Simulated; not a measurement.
**Single-point calculation, with input and output: SrHfO3**

SrHfO3 (I4/mcm, 10 atoms in the cell), computed with DFT PBE, scalar-relativistic, plane waves, PAW, no spin polarisation.

The structure derives from a Materials Project entry. It belongs to a series of runs on one base structure; here: band edges sought over the zone. Figures and captions count atoms from 1; the log counts them from 0 in places.

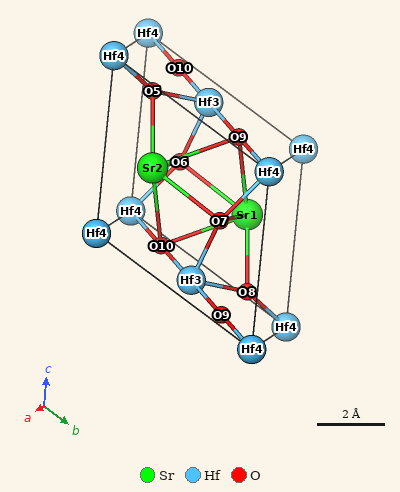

**Figure 1.** The structure (ball-and-stick view of the cell of the calculation, seen slightly off an axis; atoms are numbered from 1 in the order of the input).

### Summary

- outcome: converged
- space group (tolerance 0.01 Å): I4/mcm (140)
- electrons treated: 108
- free energy: −41954.2053 eV
- Fermi energy: 12.670 eV
- gap on the k-point mesh: 4.12 eV
- gap on the band path: 4.12 eV
- pressure: 0.01 GPa
- largest force (length of the vector): under 0.001 eV/Å
- hardware: 8 threads of Arm Neoverse V1, 24 GiB of memory available, shared host
- wall time: 9.6 s (CPU time 69 s)
- peak memory: 0.8 GiB

### Remarks

Spin–orbit coupling is left out, which matters for Hf.

### Input file
```yaml
crystal:
  lattice:
    - [-2.8941737181, 2.8941737181, 4.174954716]
    - [2.8941737181, -2.8941737181, 4.174954716]
    - [2.8941737181, 2.8941737181, -4.174954716]
  atoms:
    - { symbol: Sr, position: [0.25, 0.75, 0.5] }
    - { symbol: Sr, position: [0.75, 0.25, 0.5] }
    - { symbol: Hf, position: [0.5, 0.5, 0.0] }
    - { symbol: Hf, position: [0.0, 0.0, 0.0] }
    - { symbol: O, position: [0.695252783, 0.195252783, 0.890505566] }
    - { symbol: O, position: [0.195252783, 0.304747217, 0.5] }
    - { symbol: O, position: [0.804747217, 0.695252783, 0.5] }
    - { symbol: O, position: [0.304747217, 0.804747217, 0.109494434] }
    - { symbol: O, position: [0.75, 0.75, 0.0] }
    - { symbol: O, position: [0.25, 0.25, 0.0] }
basis:
  ecutwfc: 420
  xc_grid: 2
kpoints:
  mp_grid: { grid: [6, 6, 6] }
  band_path: { path: [VBM, CBM], npoints: 2 }
hamiltonian:
  xc: pbe
scf:
  occupations: { method: gaussian, width: 0.02 }
output:
  forces: true
  stress: true
  eigenvalues: true
```

Run as:
```bash
dft run input.yaml --threads 8 --pin off --max-ram 16384MiB --backend cpu --events-out ev --progress --plain --runs-dir out
```

### What the program printed
```
Engine: dft, aarch64-unknown-linux-gnu
Pseudopotentials: kind: paw
Pseudopotential: Sr, paw, valence charge 10, recommended cutoff 420 eV (normal), Sr.paw
Pseudopotential: Hf, paw, valence charge 26, recommended cutoff 420 eV (normal), Hf.paw
Pseudopotential: O, paw, valence charge 6, recommended cutoff 420 eV (normal), O.paw
Functional definition: PBE
  parameter kappa = 0.804
  parameter beta = 0.06672455060314922
  exchange = pbe_x(kappa = kappa, mu = beta*pi^2/3)
  correlation = pbe_c(beta = beta)
Crystal: 10 atoms, lattice volume = 139.882 Å³
Basis set: ecut = 420 eV, 2733 PW (Γ), exchange–correlation on 80×80×80 points (8 copies of the dense FFT grid, shifted against one another)
Bands: 65, of which v1, the nominal top of the filled ones, is band 54 counted from 1 (53 counted from 0)
Symmetry: 16 space group operations
Space group: I4/mcm (ITA 140), of the structure as read, at distance tolerance 5.2e-5 Å
k-points: 30 of 216
Non-local potential: Sr, projectors of the file, l = 0: 3, l = 1: 2, l = 2: 2
Non-local potential: Hf, projectors of the file, l = 0: 3, l = 1: 2, l = 2: 2, l = 3: 3
Non-local potential: O, projectors of the file, l = 0: 2, l = 1: 2, l = 2: 1
PAW form: soft (Blöchl's): semilocal exchange-correlation on the pseudo side does not see the compensation charge
PAW one-centre angular grid: Sr, 110 points (default); XC on 64 Gauss nodes
PAW one-centre angular grid: Hf, 590 points (default); XC on 64 Gauss nodes
PAW one-centre angular grid: O, 110 points (default); XC on 64 Gauss nodes
Initial density: superposition of atomic densities (neutral atoms: chi_scale 0, normalization atom), corrected by the library's trained network
Initial wavefunctions: pseudopotential atomic-orbital guess
Functional: x = pbe(κ = 0.804, μ = 0.2195149727645171), c = pbe(β = 0.06672455060314922)
SCF iter   1: F=—  HF=-41954.194498 eV  |F-HF|=—  |Δ(HF+E_count)|=         —  Δρ=1.13e-3  dr2=1.16e-3  ethr=1.77e-3  ⟨swp⟩=8.8  Hψ=8387  notcnv=0  defer=9
preconditioner: auto → Resta (q_TF=auto, 2.613 Å⁻¹)  ε∞=4.4  [insulator: Δε(μ)=4.105 eV  Ē_g=16.978 eV  σ=0.020 eV  W_gap=1.00  n_scr=50 (ndim 8)  ℏωp=31.4 eV  f_vac=0.015  D(μ)=0.00/eV (n_scr^D=0)  ε∞_Penn≈4.4]
SCF iter   2: F=—  HF=-41954.205066 eV  |F-HF|=—  |Δ(HF+E_count)|=   1.06e-2  Δρ=8.57e-4  dr2=8.47e-4  ethr=1.08e-6  ⟨swp⟩=3.3  Hψ=5356  notcnv=0  defer=99
SCF iter   3: F=—  HF=-41954.205149 eV  |F-HF|=—  |Δ(HF+E_count)|=   8.28e-5  Δρ=3.37e-4  dr2=9.79e-5  ethr=7.84e-7  ⟨swp⟩=2.0  Hψ=3104  notcnv=0  defer=99
SCF iter   4: F=—  HF=-41954.205280 eV  |F-HF|=—  |Δ(HF+E_count)|=   1.31e-4  Δρ=1.62e-4  dr2=2.99e-5  ethr=9.06e-8  ⟨swp⟩=3.0  Hψ=3433  notcnv=0  defer=99
SCF iter   5: F=—  HF=-41954.205302 eV  |F-HF|=—  |Δ(HF+E_count)|=   2.27e-5  Δρ=4.22e-5  dr2=2.25e-6  ethr=2.77e-8  ⟨swp⟩=2.0  Hψ=3432  notcnv=0  defer=99
SCF iter   6: F=—  HF=-41954.205301 eV  |F-HF|=—  |Δ(HF+E_count)|=   1.82e-6  Δρ=1.84e-5  dr2=3.88e-7  ethr=2.08e-9  ⟨swp⟩=2.1  Hψ=3416  notcnv=0  defer=99
SCF iter   7: F=-41954.205301 eV  HF=-41954.205301 eV  |F-HF|=1.86e-9  |Δ(HF+E_count)|=   2.60e-7  Δρ=4.85e-6  dr2=3.11e-8  ethr=9.26e-11  ⟨swp⟩=11.6  Hψ=9152  notcnv=0
SCF 1 converged in 7 iterations: F = -41954.205301 eV  dr2 = 3.11e-8
  greatest PAW one-centre occupation: 0.999 electrons in one spin orbital (limit 2), on the Hf atom at site 3 (counted from 0), in its partial waves of l = 0
```

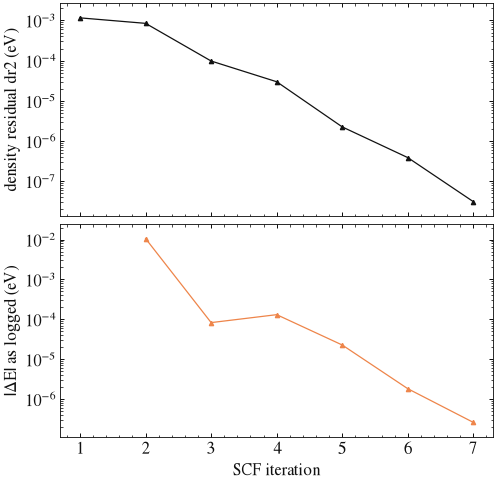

**Figure 2.** Convergence of the self-consistent field: density residual dr2 and size of the energy change against the SCF iteration. The residual falls at every step.

```
NSCF: frozen V_eff on 30 k-points
NSCF: frozen V_eff on 30 k-points
NSCF: frozen V_eff on 30 k-points
NSCF: frozen V_eff on 23 k-points
NSCF: frozen V_eff on 6 k-points
NSCF: frozen V_eff on 13 k-points
NSCF: frozen V_eff on 6 k-points
NSCF: frozen V_eff on 9 k-points
NSCF: frozen V_eff on 3 k-points
NSCF: frozen V_eff on 6 k-points
NSCF: frozen V_eff on 3 k-points
NSCF: frozen V_eff on 3 k-points
SCF converged after 7 iterations
Free energy (F): -41954.205301 eV
Harris-Foulkes:  -41954.205301 eV  (|F-HF|=1.86e-9)
Internal energy: -41954.205301 eV  (E = F + TS)
E sigma→0 (E₀):  -41954.205301 eV
Fermi energy:    12.670115 eV
--- Per-component energies (eV) ---
  E_band       = -262.912527
  E_kinetic    = 2385.666923
  E_local      = -16302.435422  (includes V_loc(G=0)·N_el)
  E_nonlocal   = -1793.951085
  E_hartree    = 7161.309295
  E_xc         = -1393.251785
  E_vxc        = -1426.319257  (∫ρ·V_xc dr)
  E_paw        = -20193.046088  (= ΣΔE_a)
  E_vpaw       = 2551.490528  (= ΣTr[D̂ρ^β])
  E_aug_tail   = 0.014843  (compensation charges beyond the density's cutoff)
  E_ewald      = -11818.511982
  E_smearing   = -0.000000  (= −TS)
  E_closure    = -0.000000  (closes the sum)
  Σ components = -41954.205301   (vs F -41954.205301, Δ=0.00e0)
--- Forces (eV/Å), atoms counted from 1 ---
  atom   1  Sr    -0.00000000     0.00000000     0.00000000
  atom   2  Sr    -0.00000000     0.00000000     0.00000000
  atom   3  Hf     0.00000000    -0.00000000    -0.00000000
  atom   4  Hf     0.00000000     0.00000000     0.00000000
  atom   5  O      0.00003928     0.00003928    -0.00000000
  atom   6  O     -0.00003928     0.00003928     0.00000000
  atom   7  O      0.00003928    -0.00003928     0.00000000
  atom   8  O     -0.00003928    -0.00003928    -0.00000000
  atom   9  O      0.00000000     0.00000000     0.00000000
  atom  10  O      0.00000000     0.00000000     0.00000000
  max |Σ_I F_I| component: 2.14e-17 eV/Å
--- Stress (GPa, compression-positive) ---
        0.014510       0.000000       0.000000
        0.000000       0.014510      -0.000000
        0.000000      -0.000000       0.011750
  P = ⅓ Tr σ = 0.0136 GPa (0.136 kbar)
--- Band table (eV; the first three rows and the last of 30) ---
  k-point 0: bands = ["-49.1317", "-49.1297", "-21.9997", "-21.9688", "-18.0508", "-18.0245", "-18.0245", "-17.9329", "-17.8994", "-17.8994", "-6.0165", "-5.7181", "-5.4182", "-4.8289", "-4.8289", "-4.7729", "-4.2026", "-4.2026", "-3.9592", "-3.8212", "-3.8212", "-3.6306", "0.9951", "1.0020", "1.0020", "1.0272", "1.0299", "1.0304", "1.0315", "1.0315", "1.0462", "1.0463", "1.0463", "1.1151", "1.1165", "1.1165", "6.5189", "7.1224", "7.1324", "7.5510", "7.5828", "7.5828", "8.8643", "8.9121", "8.9121", "9.7410", "9.9347", "9.9347", "10.1279", "10.5042", "10.5444", "10.5444", "10.5777", "10.5777", "14.7285", "14.7285", "15.0707", "15.5334", "15.9709", "17.2934", "17.4333", "17.4333", "17.5418", "17.7286", "18.2775"]
  k-point 1: bands = ["-49.1315", "-49.1299", "-21.9974", "-21.9712", "-18.0523", "-18.0261", "-17.9917", "-17.9327", "-17.9317", "-17.8982", "-6.0406", "-5.6406", "-5.3704", "-5.0180", "-4.9178", "-4.8780", "-4.1496", "-4.0329", "-3.9541", "-3.8550", "-3.7675", "-3.5169", "0.9958", "1.0026", "1.0195", "1.0280", "1.0296", "1.0312", "1.0323", "1.0335", "1.0441", "1.0441", "1.0464", "1.0816", "1.1148", "1.1160", "6.5803", "7.1050", "7.3966", "7.6632", "7.7296", "7.7347", "8.4578", "8.8294", "8.9022", "9.4853", "9.5171", "9.7672", "9.9499", "10.3457", "10.3493", "10.4120", "10.4510", "10.5923", "14.8042", "15.2255", "15.5483", "16.0994", "16.3442", "17.2773", "17.3915", "17.6045", "17.8136", "18.2351", "18.2609"]
  k-point 2: bands = ["-49.1312", "-49.1303", "-21.9929", "-21.9760", "-18.0552", "-18.0294", "-17.9980", "-17.9294", "-17.9249", "-17.8958", "-6.1549", "-5.4954", "-5.3995", "-5.2734", "-5.1040", "-4.8477", "-4.0409", "-3.9438", "-3.8892", "-3.7968", "-3.6506", "-3.3291", "0.9970", "1.0035", "1.0277", "1.0291", "1.0293", "1.0293", "1.0368", "1.0397", "1.0398", "1.0400", "1.0476", "1.0667", "1.1144", "1.1154", "6.5623", "7.0360", "7.0661", "7.3676", "8.1186", "8.3186", "8.7043", "8.7737", "8.9898", "9.1211", "9.1482", "9.2186", "9.4020", "9.8544", "10.1102", "10.3138", "10.3437", "10.6117", "14.9807", "16.2010", "16.3688", "16.8232", "17.1442", "17.2419", "17.6126", "17.9605", "18.2441", "18.4156", "18.4647"]
  k-point 29: bands = ["-49.1312", "-49.1302", "-21.9907", "-21.9785", "-18.0562", "-18.0297", "-18.0297", "-17.9238", "-17.8953", "-17.8953", "-6.3075", "-5.6561", "-5.3343", "-5.1046", "-5.1046", "-4.7943", "-4.0179", "-4.0179", "-3.9068", "-3.6370", "-3.6370", "-3.3252", "1.0030", "1.0050", "1.0050", "1.0288", "1.0292", "1.0301", "1.0354", "1.0354", "1.0420", "1.0420", "1.0465", "1.0977", "1.1166", "1.1166", "6.7485", "6.8141", "6.9001", "7.1414", "8.4057", "8.4057", "8.7409", "8.8345", "8.8345", "8.9170", "8.9170", "9.4536", "9.5868", "9.5868", "9.7553", "10.4624", "10.5061", "10.5061", "15.4324", "16.5154", "16.5154", "17.0766", "17.1284", "17.2344", "17.5795", "17.5795", "17.7751", "18.3820", "18.4949"]
```

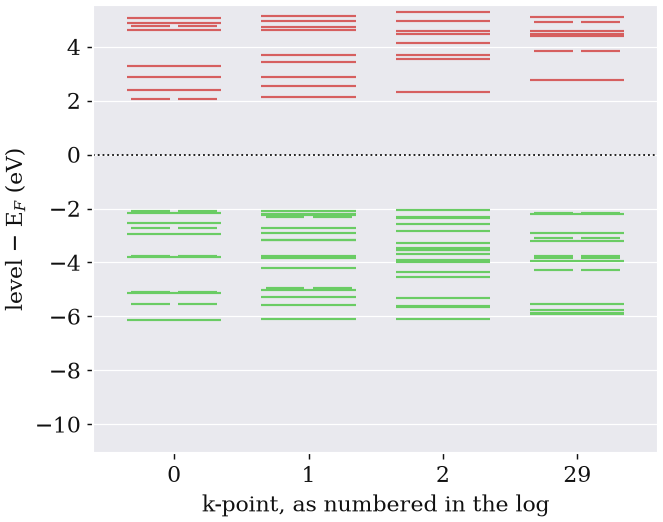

**Figure 3.** Kohn–Sham levels near the Fermi level (dotted) at the few k-points that the log prints; levels within 0.02 eV of each other stand side by side. Among these points the highest filled and lowest empty levels are 4.12 eV apart, which is the gap on the mesh.
